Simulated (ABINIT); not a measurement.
# Band structure of NaF

Villiaumite (NaF) (space group Fm3̄m, No. 225), a = 4.640 Å. These bands were computed with PBEsol in ABINIT (a plane-wave cutoff of 1034 eV). Dots are the computed points. Zero is the top of the valence band.

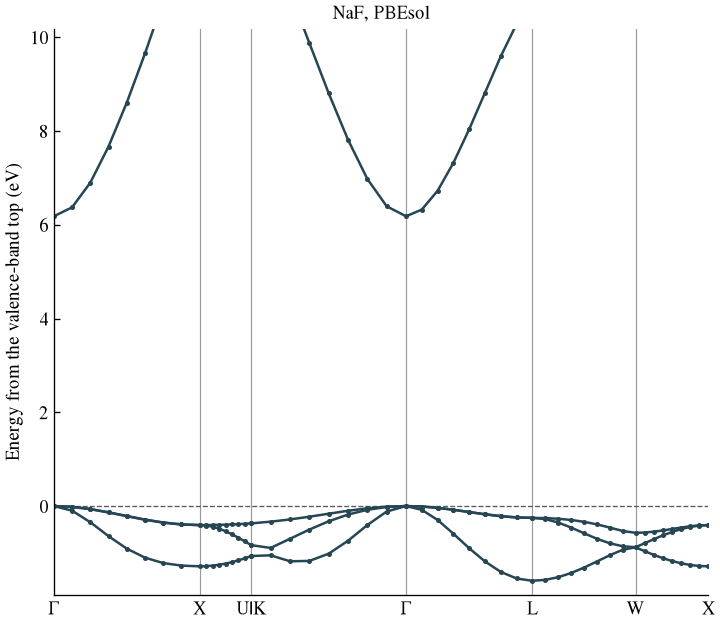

Both band edges lie at Γ on this path. The smallest gap on the path, 6.18 eV, is a vertical one to within 0.01 eV. The top valence bands (3 of them) reach down to −1.6 eV. Gaps from PBEsol tend to fall short of measured ones, often by a third or more.

| point | highest filled (eV) | lowest empty (eV) | difference (eV) |
| --- | --- | --- | --- |
| Γ | 0.00 | 6.18 | 6.18 |
| X | −0.41 | 12.96 | 13.37 |
| U | −0.37 | 12.67 | 13.04 |
| K | −0.37 | 12.67 | 13.04 |
| L | −0.25 | 10.62 | 10.87 |
| W | −0.57 | 13.04 | 13.61 |

Some of these levels lie outside the frame of the plot.

Measured cost of this study's runs, whether or not they are used above (ABINIT, PBEsol, NaF, 2 atoms, cutoff 38 Ha), all on 4 MPI ranks of Arm Neoverse V2, shared host:

| run | k-mesh | wall time |
| --- | --- | --- |
| SCF | 8×8×8 | 7.3 s |
| bands | – | 5 s |

Each time is that of one step. Some steps read the files of earlier runs, which need not all be listed here.
